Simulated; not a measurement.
# N_C in SiC (F-43m), charge 0

Aim: the structure, spin and electronic states of N_C in SiC (F-43m) with charge 0. The model is a cell of 54 host atoms with 1 C taken out and 1 N put in.

Calculated with an electronic-structure code; plane-wave PAW DFT, r2SCAN; relaxation and single points of a defect supercell.

### 1. The structure

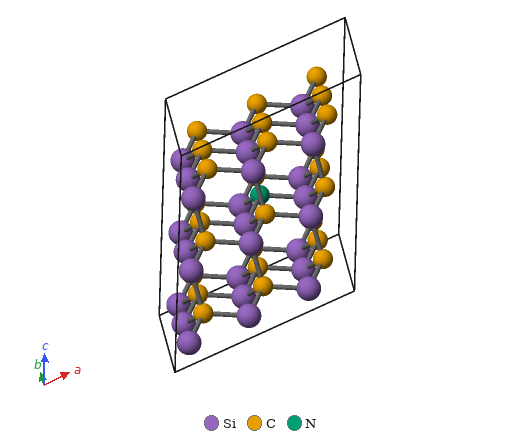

The cell as given, slightly off an axis (silicon purple, carbon orange, nitrogen teal).

The cell holds 54 atoms: 27 Si, 26 C and 1 N. Its edges and angles: a = 9.242 Å, b = 9.242 Å, c = 9.242 Å, α = 60.0°, β = 60.0°, γ = 60.0°. It derives from SiC (space group F-43m). Nearest the centre at fractional (0.417, 0.417, 0.417): N28 at 0.00 Å, Si29 at 1.89 Å, Si33 at 1.89 Å, Si45 at 1.89 Å, Si27 at 1.89 Å, C46 at 3.08 Å, C34 at 3.08 Å, C16 at 3.08 Å.

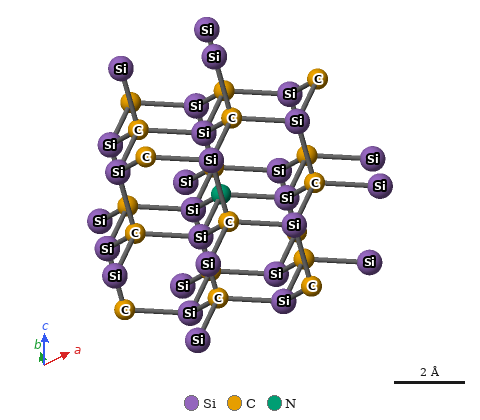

The atoms within 5 Å of the centre.

Structure file:

```xyz
54
Lattice="0.0000 6.5349 6.5349 6.5349 0.0000 6.5349 6.5349 6.5349 0.0000" Properties=species:S:1:pos:R:3 pbc="T T T"
Si    0.0000    0.0000    0.0000
C     1.0891    1.0891    1.0891
Si    2.1783    2.1783    0.0000
C     3.2674    3.2674    1.0891
Si    4.3566    4.3566    0.0000
C     5.4457    5.4457    1.0891
Si    2.1783    0.0000    2.1783
C     3.2674    1.0891    3.2674
Si    4.3566    2.1783    2.1783
C     5.4457    3.2674    3.2674
Si    6.5349    4.3566    2.1783
C     7.6240    5.4457    3.2674
Si    4.3566    0.0000    4.3566
C     5.4457    1.0891    5.4457
Si    6.5349    2.1783    4.3566
C     7.6240    3.2674    5.4457
Si    8.7132    4.3566    4.3566
C     9.8023    5.4457    5.4457
Si    0.0000    2.1783    2.1783
C     1.0891    3.2674    3.2674
Si    2.1783    4.3566    2.1783
C     3.2674    5.4457    3.2674
Si    4.3566    6.5349    2.1783
C     5.4457    7.6240    3.2674
Si    2.1783    2.1783    4.3566
C     3.2674    3.2674    5.4457
Si    4.3566    4.3566    4.3566
N     5.4457    5.4457    5.4457
Si    6.5349    6.5349    4.3566
C     7.6240    7.6240    5.4457
Si    4.3566    2.1783    6.5349
C     5.4457    3.2674    7.6240
Si    6.5349    4.3566    6.5349
C     7.6240    5.4457    7.6240
Si    8.7132    6.5349    6.5349
C     9.8023    7.6240    7.6240
Si    0.0000    4.3566    4.3566
C     1.0891    5.4457    5.4457
Si    2.1783    6.5349    4.3566
C     3.2674    7.6240    5.4457
Si    4.3566    8.7132    4.3566
C     5.4457    9.8023    5.4457
Si    2.1783    4.3566    6.5349
C     3.2674    5.4457    7.6240
Si    4.3566    6.5349    6.5349
C     5.4457    7.6240    7.6240
Si    6.5349    8.7132    6.5349
C     7.6240    9.8023    7.6240
Si    4.3566    4.3566    8.7132
C     5.4457    5.4457    9.8023
Si    6.5349    6.5349    8.7132
C     7.6240    7.6240    9.8023
Si    8.7132    8.7132    8.7132
C     9.8023    9.8023    9.8023
```

Known beforehand: the electronic dielectric constant, 7.06, and the static one, 10.43, computed on the host (DFPT, PBEsol, on the r2SCAN cell), and a cell off the functional's own equilibrium shifts the ionic part.

The cell's shortest repeat is 9.2 Å.

Spin is on, and the cell's moment is fixed at 1 μB.

### 2. Relaxation, r2SCAN

Each atom starts 0.05 Å or so off its site in a random direction: a symmetric start keeps its symmetry, and would miss off-centre moves and Jahn–Teller distortions. Forces are taken on a 2×2×2 shifted mesh. The electron count is odd, so at least one spin is unpaired; this run locks the moment at 1 μB.

Input file q0_M1.relax/input.yaml:

```yaml
crystal:
  lattice:
    - [0.0, 2.17829624, 2.17829624]
    - [2.17829624, 0.0, 2.17829624]
    - [2.17829624, 2.17829624, 0.0]
  atoms:
    - { symbol: Si, position: [0.0, 0.0, 0.0] }
    - { symbol: C, position: [0.25, 0.25, 0.25] }
  supercell: [3, 3, 3]
  defects: [{ substitution: { at: 27, symbol: "N" } }]
basis:
  ecutwfc: 500
  xc_grid: 2
hamiltonian:
  xc: r2scan
  pseudopotentials: { kind: paw, paw: { folder: soft_1 } }
kpoints:
  mp_grid: { grid: [2, 2, 2], shift: [0.5, 0.5, 0.5] }
magnetization:
  spin_polarized: true
  initial_magnetization: 1
  spin_locking: { lock_magnetization: hard }
scf:
  occupations: { method: fixed }
  max_iter: 60
output:
  forces: true
  charged_corrections: { epsilon: 7.06, static_epsilon: 10.43 }
relax:
  f_tol: 0.02
  max_steps: 80
  random_displacement: { amplitude: 0.05, seed: 9416 }
checkpoint:
  write: "../q0_M1.relax.run"
  compress: false
  write_wavefunctions: true
  write_every: 100000
```

Launch:

```bash
dft run input.yaml --threads 4 --pin off --max-ram 7536MiB --backend cpu --events-out ev --progress --plain --runs-dir out
```

Numbers of over 12 decimals in the logs are rounded to 6 here.

The log of the run:

```text
[... repeated set-up lines and file paths are left out, and long positions are rounded to six places ...]
Warning: This run holds its total moment fixed (magnetization.spin_locking.lock_magnetization: hard) and mixes its density by anderson or broyden (scf.mixing.algorithm, typed or taken by auto). [...]
Engine: dft, x86_64-unknown-linux-gnu
Pseudopotentials: kind: paw
Pseudopotential: Si, paw, valence charge 4, recommended cutoff 500 eV (meta_gga), soft_1/Si.paw
Pseudopotential: C, paw, valence charge 4, recommended cutoff 500 eV (meta_gga), soft_1/C.paw
Pseudopotential: N, paw, valence charge 5, recommended cutoff 500 eV (meta_gga), soft_1/N.paw
Functional definition: r2SCAN
  parameter k0 = 0.174
  parameter k1 = 0.065
  parameter a1 = 4.9479
  exchange = r2scan_x(k0 = k0, k1 = k1, a1 = a1)
  correlation = r2scan_c
Crystal: 54 atoms, lattice volume = 558.142 Å³
Basis set: ecut = 500 eV, 14163 PW (Γ), exchange–correlation on 144×144×144 points (8 copies of the dense FFT grid, shifted against one another)
Bands: 163, of which v1, the nominal top of the filled ones, is band 109 counted from 1 (108 counted from 0)
Symmetry: 1 space group operations
k-points: 4 of 8 (time reversal used)
Non-local potential: Si, projectors of the file, l = 0: 2, l = 1: 2, l = 2: 1
Non-local potential: C, projectors of the file, l = 0: 2, l = 1: 2, l = 2: 1
Non-local potential: N, projectors of the file, l = 0: 2, l = 1: 2, l = 2: 1
PAW form: soft (Blöchl's): semilocal exchange-correlation on the pseudo side does not see the compensation charge
PAW frozen core: Si, regenerated for the run's functional (the file was generated under x = pbe(κ = 0.804, μ = 0.219515), c = pbe(β = 0.066725))
PAW frozen core: C, regenerated for the run's functional (the file was generated under x = pbe(κ = 0.804, μ = 0.219515), c = pbe(β = 0.066725))
PAW frozen core: N, regenerated for the run's functional (the file was generated under x = pbe(κ = 0.804, μ = 0.219515), c = pbe(β = 0.066725))
PAW one-centre angular grid: Si, 302 points (default); XC on 160 Gauss nodes
PAW one-centre angular grid: C, 302 points (default); XC on 219 of its mesh's 2255 points in the sphere
PAW one-centre angular grid: N, 302 points (default); XC on 160 Gauss nodes
Initial density: superposition of atomic densities (chi_scale 0.1, normalization cell, long waves kept (reshape's long-wave potential 0.26 eV rms))
Starting moments: Σ|m| = 1 μB on 54 of 54 sites
Initial wavefunctions: pseudopotential atomic-orbital guess
Functional: x = r2scan, c = r2scan; τ floored in thin density (d = 2e-4 eV/Å³)
SCF iter   1: F=—  HF=-24237.018080 eV  |F-HF|=—  |Δ(HF+E_count)|=         —  Δρ=7.32e-2 (↑7.19e-2 ↓7.32e-2)  dr2=1.53e2  dr2_τ=3.77e0  dr2_m=4.49e-3  M=1.000 μB ∫|m|=1.000 μB  β_m=1.20  ethr=3.10e-3  ⟨swp⟩=5.0  Hψ=4544  notcnv=0  defer=416
preconditioner: auto → Resta (q_TF=auto, 2.331 Å⁻¹)  ε∞=3.8  [insulator: Δε(μ)=0.083 eV  Ē_g=13.739 eV  n_scr=112 (ndim 8)  ℏωp=23.2 eV  f_vac=0.000  ε∞_Penn≈3.8]
spin=Collinear: Resta preconditioning applied to the charge; magnetization (m = ρ↑ − ρ↓) channel mixes plain (no charge-response kernel on spin).
SCF iter   2: F=—  HF=-24206.974699 eV  |F-HF|=—  |Δ(HF+E_count)|=    3.00e1  Δρ=4.22e-2 (↑4.21e-2 ↓4.22e-2)  dr2=5.06e1  dr2_τ=2.02e-1  dr2_m=1.63e-4  M=1.000 μB ∫|m|=1.018 μB  β_m=1.20  ethr=3.10e-3  ⟨swp⟩=3.0  Hψ=2288  notcnv=0  defer=415  κ⁻¹=1.0e0(r=1)
SCF iter   3: F=—  HF=-24196.972929 eV  |F-HF|=—  |Δ(HF+E_count)|=    1.00e1  Δρ=1.60e-2 (↑1.59e-2 ↓1.60e-2)  dr2=4.16e0  dr2_τ=1.92e-2  dr2_m=3.98e-4  M=1.000 μB ∫|m|=1.142 μB  β_m=1.20  ethr=3.10e-3  ⟨swp⟩=3.5  Hψ=2096  notcnv=0  defer=407  κ⁻¹=6.1e-2(r=2)
SCF iter   4: F=—  HF=-24197.306336 eV  |F-HF|=—  |Δ(HF+E_count)|=   3.33e-1  Δρ=1.07e-2 (↑1.06e-2 ↓1.07e-2)  dr2=1.45e0  dr2_τ=7.74e-3  dr2_m=3.28e-4  M=1.000 μB ∫|m|=1.097 μB  β_m=1.20  ethr=1.92e-3  ⟨swp⟩=3.0  Hψ=2215  notcnv=0  defer=415  κ⁻¹=3.7e-3(r=3)
SCF iter   5: F=—  HF=-24197.508166 eV  |F-HF|=—  |Δ(HF+E_count)|=   2.02e-1  Δρ=1.42e-3 (↑1.29e-3 ↓1.42e-3)  dr2=3.58e-2  dr2_τ=3.06e-4  dr2_m=5.88e-4  M=1.000 μB ∫|m|=1.034 μB  β_m=1.20  ethr=6.68e-4  ⟨swp⟩=2.0  Hψ=1806  notcnv=0  defer=416  κ⁻¹=1.9e-4(r=4)
SCF iter   6: F=—  HF=-24197.514780 eV  |F-HF|=—  |Δ(HF+E_count)|=   6.61e-3  Δρ=8.26e-4 (↑8.26e-4 ↓8.16e-4)  dr2=9.71e-3  dr2_τ=9.76e-5  dr2_m=1.31e-5  M=1.000 μB ∫|m|=1.043 μB  β_m=1.20  ethr=1.65e-5  ⟨swp⟩=3.0  Hψ=1815  notcnv=0  defer=420  κ⁻¹=1.0e-4(r=5)
SCF iter   7: F=—  HF=-24197.516081 eV  |F-HF|=—  |Δ(HF+E_count)|=   1.30e-3  Δρ=4.44e-4 (↑4.12e-4 ↓4.44e-4)  dr2=2.46e-3  dr2_τ=1.77e-5  dr2_m=2.78e-5  M=1.000 μB ∫|m|=1.057 μB  β_m=1.20  ethr=4.47e-6  ⟨swp⟩=2.0  Hψ=2188  notcnv=0  defer=420  κ⁻¹=5.2e-6(r=6)
SCF iter   8: F=—  HF=-24197.516669 eV  |F-HF|=—  |Δ(HF+E_count)|=   5.88e-4  Δρ=1.84e-4 (↑1.82e-4 ↓1.84e-4)  dr2=4.23e-4  dr2_τ=3.49e-6  dr2_m=2.55e-6  M=1.000 μB ∫|m|=1.048 μB  β_m=1.20  ethr=1.13e-6  ⟨swp⟩=2.0  Hψ=1634  notcnv=0  defer=420  κ⁻¹=2.9e-6(r=7)
SCF iter   9: F=—  HF=-24197.516907 eV  |F-HF|=—  |Δ(HF+E_count)|=   2.38e-4  Δρ=4.49e-5 (↑4.18e-5 ↓4.49e-5)  dr2=4.29e-5  dr2_τ=2.56e-7  dr2_m=2.13e-6  M=1.000 μB ∫|m|=1.046 μB  β_m=1.20  ethr=1.95e-7  ⟨swp⟩=2.0  Hψ=1722  notcnv=0  defer=420  κ⁻¹=2.7e-7(r=8)
SCF iter  10: F=—  HF=-24197.516901 eV  |F-HF|=—  |Δ(HF+E_count)|=   6.65e-6  Δρ=2.33e-5 (↑2.33e-5 ↓2.32e-5)  dr2=1.24e-5  dr2_τ=4.39e-8  dr2_m=7.96e-8  M=1.000 μB ∫|m|=1.048 μB  β_m=1.20  ethr=4.61e-9  ⟨swp⟩=4.0  Hψ=3720  notcnv=0  κ⁻¹=1.9e-7(r=8)
SCF iter  11: F=—  HF=-24197.516896 eV  |F-HF|=—  |Δ(HF+E_count)|=   4.67e-6  Δρ=9.53e-6 (↑8.97e-6 ↓9.53e-6)  dr2=1.23e-6  dr2_τ=1.23e-8  dr2_m=3.82e-8  M=1.000 μB ∫|m|=1.048 μB  β_m=1.20  ethr=4.61e-9  ⟨swp⟩=4.0  Hψ=3491  notcnv=0  κ⁻¹=3.9e-7(r=8)
SCF iter  12: F=-24197.516896 eV  HF=-24197.516896 eV  |F-HF|=1.17e-7  |Δ(HF+E_count)|=   3.53e-7  Δρ=5.23e-6 (↑5.18e-6 ↓5.23e-6)  dr2=4.10e-7  dr2_τ=2.48e-9  dr2_m=2.17e-9  M=1.000 μB ∫|m|=1.048 μB  ethr=5.65e-10  ⟨swp⟩=3.0  Hψ=2426  notcnv=0
SCF 1 converged in 12 iterations: F = -24197.516896 eV  dr2 = 4.10e-7
  greatest PAW one-centre occupation: 0.806 electrons in one spin orbital (limit 2), on the N atom at site 27 (counted from 0), in its partial waves of l = 0
relax step   1: F+E_penalty+E_count = -24197.51689647 eV  Δ(F+E_penalty+E_count) = +0.000e0 eV  max|allowed force component| = 2.216e0 eV/Å  Δτ_max = 0.0000 Å  (12 SCF iters, dr2 threshold 1.00e-5 eV, accepted)
[... the SCF cycles and remarks between the steps are left out from here to the last step ...]
relax step   2: F+E_penalty+E_count = -24198.96266370 eV  Δ(F+E_penalty+E_count) = -1.446e0 eV  max|allowed force component| = 1.108e0 eV/Å  Δτ_max = 0.0605 Å  (7 SCF iters, dr2 threshold 1.00e-4 eV, accepted)
relax step   3: F+E_penalty+E_count = -24199.41154227 eV  Δ(F+E_penalty+E_count) = -4.489e-1 eV  max|allowed force component| = 3.462e-2 eV/Å  Δτ_max = 0.0359 Å  (6 SCF iters, dr2 threshold 7.67e-5 eV, accepted)
relax step   4: F+E_penalty+E_count = -24199.41155116 eV  Δ(F+E_penalty+E_count) = -8.890e-6 eV  max|allowed force component| = 3.464e-2 eV/Å  Δτ_max = 0.0000 Å  (6 SCF iters, accepted)
SCF iter   1: F=—  HF=-24199.412107 eV  |F-HF|=—  |Δ(HF+E_count)|=         —  Δρ=8.70e-5 (↑8.45e-5 ↓8.70e-5)  dr2=1.96e-4  dr2_τ=4.49e-5  dr2_m=1.14e-7  M=1.000 μB ∫|m|=1.046 μB  β_m=1.20  ethr=1.80e-6  ⟨swp⟩=5.0  Hψ=2606  notcnv=0  defer=419
SCF iter   2: F=—  HF=-24199.412109 eV  |F-HF|=—  |Δ(HF+E_count)|=   1.76e-6  Δρ=6.23e-5 (↑6.19e-5 ↓6.23e-5)  dr2=9.52e-5  dr2_τ=1.05e-7  dr2_m=5.11e-9  M=1.000 μB ∫|m|=1.046 μB  β_m=1.20  ethr=9.02e-8  ⟨swp⟩=2.5  Hψ=2236  notcnv=0  defer=419  κ⁻¹=1.0e0(r=1)
SCF iter   3: F=—  HF=-24199.411859 eV  |F-HF|=—  |Δ(HF+E_count)|=   2.49e-4  Δρ=2.66e-5 (↑2.66e-5 ↓2.65e-5)  dr2=1.45e-5  dr2_τ=3.79e-8  dr2_m=1.91e-9  M=1.000 μB ∫|m|=1.046 μB  β_m=1.20  ethr=4.39e-8  ⟨swp⟩=3.0  Hψ=1767  notcnv=0  defer=386  κ⁻¹=2.6e-1(r=2)
SCF iter   4: F=—  HF=-24199.411858 eV  |F-HF|=—  |Δ(HF+E_count)|=   1.52e-6  Δρ=1.03e-5 (↑1.03e-5 ↓1.03e-5)  dr2=2.03e-6  dr2_τ=7.16e-9  dr2_m=2.54e-10  M=1.000 μB ∫|m|=1.046 μB  β_m=1.20  ethr=6.70e-9  ⟨swp⟩=2.6  Hψ=1680  notcnv=0  defer=386  κ⁻¹=4.8e-3(r=3)
SCF iter   5: F=—  HF=-24199.411858 eV  |F-HF|=—  |Δ(HF+E_count)|=   2.91e-7  Δρ=3.35e-6 (↑3.31e-6 ↓3.35e-6)  dr2=1.71e-7  dr2_τ=8.67e-10  dr2_m=3.91e-10  M=1.000 μB ∫|m|=1.046 μB  β_m=1.20  ethr=9.36e-10  ⟨swp⟩=2.2  Hψ=1680  notcnv=0  defer=386  κ⁻¹=2.3e-4(r=4)
SCF iter   6: F=-24199.411858 eV  HF=-24199.411858 eV  |F-HF|=1.48e-8  |Δ(HF+E_count)|=   3.79e-8  Δρ=1.72e-6 (↑1.71e-6 ↓1.72e-6)  dr2=4.39e-8  dr2_τ=2.63e-10  dr2_m=1.85e-10  M=1.000 μB ∫|m|=1.046 μB  ethr=4.61e-11  ⟨swp⟩=4.0  Hψ=3372  notcnv=0
SCF 5 converged in 6 iterations: F = -24199.411858 eV  dr2 = 4.39e-8
relax step   5: F+E_penalty+E_count = -24199.41185829 eV  Δ(F+E_penalty+E_count) = -3.071e-4 eV  max|allowed force component| = 1.055e-2 eV/Å  Δτ_max = 0.0018 Å  (6 SCF iters, accepted)
NSCF: frozen V_eff on 4 k-points
the band table was solved once a step of the walk had ended and its energy, with any forces and stress, was formed, with the checks that follow a solve (7757 applications of the Hamiltonian). They found nothing against the state; [...]
iter 1 solved again at ethr=2.03e-11 eV; its pass at ethr=3.10e-3 eV (dr2=4.40e-8 eV) is discarded
SCF iter   1: F=—  HF=-24199.411858 eV  |F-HF|=—  |Δ(HF+E_count)|=         —  Δρ=1.72e-6 (↑1.71e-6 ↓1.72e-6)  dr2=4.40e-8  dr2_τ=2.62e-10  dr2_m=1.86e-10  M=1.000 μB ∫|m|=1.046 μB  β_m=1.20  ethr=2.03e-11  ⟨swp⟩=1.0  Hψ=3640  notcnv=0
SCF iter   2: F=-24199.411858 eV  HF=-24199.411858 eV  |F-HF|=1.06e-8  |Δ(HF+E_count)|=   7.88e-9  Δρ=1.28e-6 (↑1.28e-6 ↓1.28e-6)  dr2=2.44e-8  dr2_τ=1.16e-10  dr2_m=5.71e-12  M=1.000 μB ∫|m|=1.046 μB  ethr=2.03e-11  ⟨swp⟩=2.6  Hψ=2277  notcnv=0
SCF 6 converged in 2 iterations: F = -24199.411858 eV  dr2 = 2.44e-8
NSCF: frozen V_eff on 4 k-points
the band table was solved once a step of the walk had ended and its energy, with any forces and stress, was formed, with the checks that follow a solve (4856 applications of the Hamiltonian). They found nothing against the state; [...]
SCF converged after 2 iterations
Stability not checked: this state was not tested for a lower state beside it, because the mixer in use, unlike msr1, does not test its closes by its own steps (another_mixer; see scf.mixing.algorithm and scf.lower_state_search)
Magnetization: 1.0000 μB (109.0000 up, 108.0000 down)
Absolute magnetization: 1.0502 μB (∫|ρ↑−ρ↓|, with the PAW one-centre terms)
Spin contamination: 0.0009 ħ² per cell (⟨S²⟩ above its minimum at these occupations)
Per-site moments (μB) at R_I (Å): [(0.00359157, 0.777623), (0.00334751, 0.777168), (0.00494006, 0.777121), [... 51 left out ...]
Free energy (F): -24199.411858 eV
Harris-Foulkes:  -24199.411858 eV  (|F-HF|=1.06e-8)
Internal energy: -24199.411858 eV  (E = F + TS)
E sigma→0 (E₀):  -24199.411858 eV
Fermi energy:    11.734839 (↑ 11.905617, ↓ 9.231588) eV
--- Per-component energies (eV) ---
  E_band       = 679.862196
  E_kinetic    = 3649.538346
  E_local      = -2671.337414  (includes V_loc(G=0)·N_el)
  E_nonlocal   = 1196.630587
  E_hartree    = 909.896749
  E_xc         = -2749.475510
  E_vxc        = -3198.583786  (∫ρ·V_xc dr)
  E_paw        = -16765.455339  (= ΣΔE_a)
  E_vpaw       = -265.887390  (= ΣTr[D̂ρ^β])
  E_aug_tail   = 0.000372  (compensation charges beyond the density's cutoff)
  E_vtau       = 149.708027  (kinetic-family band-sum trace: ∫τ·v_τ [+ j·A + Jᵃ·Aᵃ] dr)
  E_ewald      = -7766.472269
  E_core_change = -2.737379  (= ΣΔE_core)
  E_smearing   = -0.000000  (= −TS)
  E_closure    = 0.000000  (closes the sum)
  Σ components = -24199.411858   (vs F -24199.411858, Δ=0.00e0)
--- Forces (eV/Å), atoms counted from 1 ---
  atom   1  Si    -0.00056900    -0.00061424     0.00426103
  atom   2  C     -0.00068692    -0.00228281     0.00049272
  [... 9 atoms left out ...]
  atom  12  C     -0.00116349    -0.00064268     0.00118100
  [... 3 atoms left out ...]
  atom  16  C      0.00154730     0.00003854     0.00018929
  [... 10 atoms left out ...]
  atom  27  Si     0.00625070     0.00401129     0.00971125
  atom  28  N     -0.00383239    -0.01048326    -0.00340958
  atom  29  Si     0.00117309     0.00419058    -0.00752816
  atom  30  C      0.00110116     0.00252434     0.00396766
  [... 2 atoms left out ...]
  atom  33  Si    -0.00241786    -0.00020072    -0.00024563
  atom  34  C      0.00267143     0.00296880     0.00035120
  [... 10 atoms left out ...]
  atom  45  Si    -0.00372598    -0.00008439     0.00197650
  atom  46  C      0.00255823    -0.00027204     0.00081607
  [... 8 atoms left out ...]
  max |Σ_I F_I| component: 4.98e-3 eV/Å
--- Band table (eV; the first three rows and the last of 8) ---
  k-point 0 ↑: bands = ["-8.0970", "-6.4447", "-5.4905", "-4.9119", [... 155 left out ...] "17.8402", "18.2748", "18.2748", "18.2944"]
  k-point 1 ↑: bands = ["-8.0804", "-6.1895", "-5.8236", "-5.4610", [... 155 left out ...] "17.9355", "17.9600", "17.9741", "18.1538"]
  [... further k-points left out ...]
--- Relaxed structure (5 steps of the walk, 5 accepted, 0 SCFs on fresh bases) ---
  F+E_penalty+E_count = -24199.41185829 eV   max|allowed force component| = 1.055e-2 eV/Å
  atoms:
    - { symbol: Si, position: [-0.000868, -7.233742494600916e-5, 8.812639048705947e-5] }
    - { symbol: C, position: [0.082572, 0.083366, 0.083529] }
    [... 9 atoms left out ...]
    - { symbol: C, position: [0.083712, 0.417156, 0.748678] }
    [... 3 atoms left out ...]
    - { symbol: C, position: [0.083708, 0.748538, 0.417292] }
    [... 10 atoms left out ...]
    - { symbol: Si, position: [0.331228, 0.332004, 0.332177] }
    - { symbol: N, position: [0.416017, 0.416750, 0.416939] }
    - { symbol: Si, position: [0.331308, 0.332110, 0.670875] }
    - { symbol: C, position: [0.416326, 0.417141, 0.748749] }
    [... 2 atoms left out ...]
    - { symbol: Si, position: [0.331280, 0.670803, 0.332223] }
    - { symbol: C, position: [0.416347, 0.748607, 0.417270] }
    [... 10 atoms left out ...]
    - { symbol: Si, position: [0.669996, 0.332075, 0.332235] }
    - { symbol: C, position: [0.747819, 0.417129, 0.417287] }
    [... 8 atoms left out ...]
```

It took 5.3 min on 4 threads of Intel Xeon Platinum 8259CL at 2.50GHz (Skylake/Cascade Lake), shared host; peak memory 3.3 GiB; 19 min of CPU time.

The steps of the relaxation:

```
step  energy less that of the first step (eV)  largest force component (eV/Å)
   1                                   0.0000                          2.2157
   2                                  -1.4458                          1.1079
   3                                  -1.8946                          0.0346
   4                                  -1.8947                          0.0346
   5                                  -1.8950                          0.0106
```

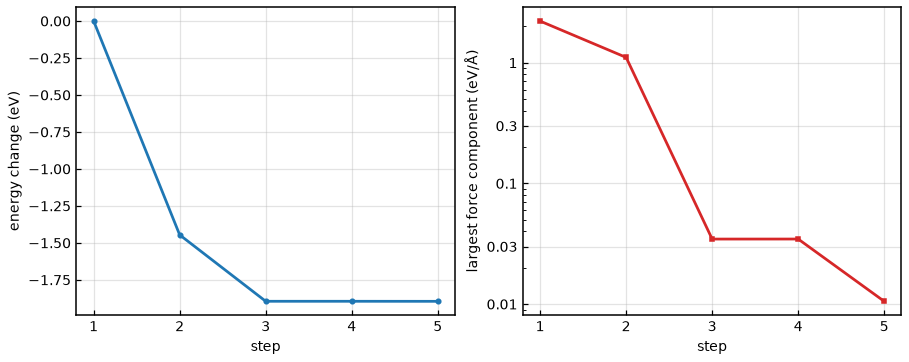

Energy and largest force along the relaxation.

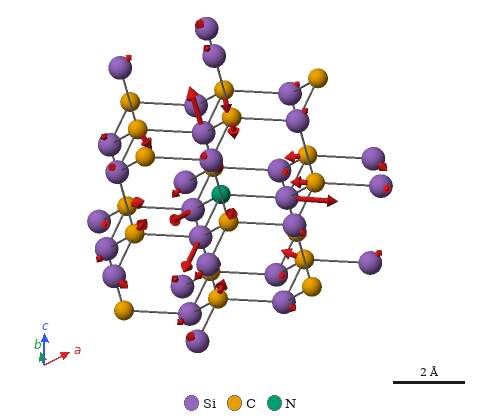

Displacements in the relaxation from the typed sites near the centre, exaggerated, the mean shift taken out; the longest in the cell stands for 0.03 Å.

The atoms that moved most (Å, from the sites as typed, ahead of the random displacement, the mean shift of all atoms taken out):

```
atom      dx      dy      dz  length
Si27  -0.019  -0.019  -0.019   0.033
Si33   0.017  -0.018   0.017   0.030
Si45  -0.018   0.017   0.017   0.030
Si29   0.017   0.017  -0.018   0.030
 C24  -0.004  -0.008   0.009   0.013
 C12  -0.008  -0.004   0.009   0.013
 C16  -0.008   0.009  -0.004   0.013
 C44   0.009  -0.004  -0.008   0.013
```

The largest force component ends at 0.0106 eV/Å, within the tolerance of 0.02 eV/Å. The energy fell by 1.89 eV, counted from the randomly displaced start.

Neighbours of N28 at the end:

```
atom  distance (Å)
Si29         1.916
Si45         1.916
Si33         1.917
Si27         1.919
 C24         3.068
 C40         3.068
 C44         3.068
 C12         3.068
 C22         3.069
 C16         3.069
 C32         3.069
 C26         3.069
 C10         3.069
 C30         3.070
 C46         3.070
 C34         3.070
```

(Continued in part 2 of 2.)

[Logs are printed without paths, hosts, clocks, repeated set-up lines and the standing remarks that a program may print on its own settings, such as how far it seeks lower states.]

[Hosts, paths, dates, database ids (printed as entryN), source tags and the programs' standing remarks are cut or masked in the printed files.]

[A defect's name tells the site on which it was built; relaxed atoms can leave that site.]

[For some hosts the program warned that the k-mesh of the response run may be too coarse for force constants and the static dielectric constant; such warnings are not shown here.]
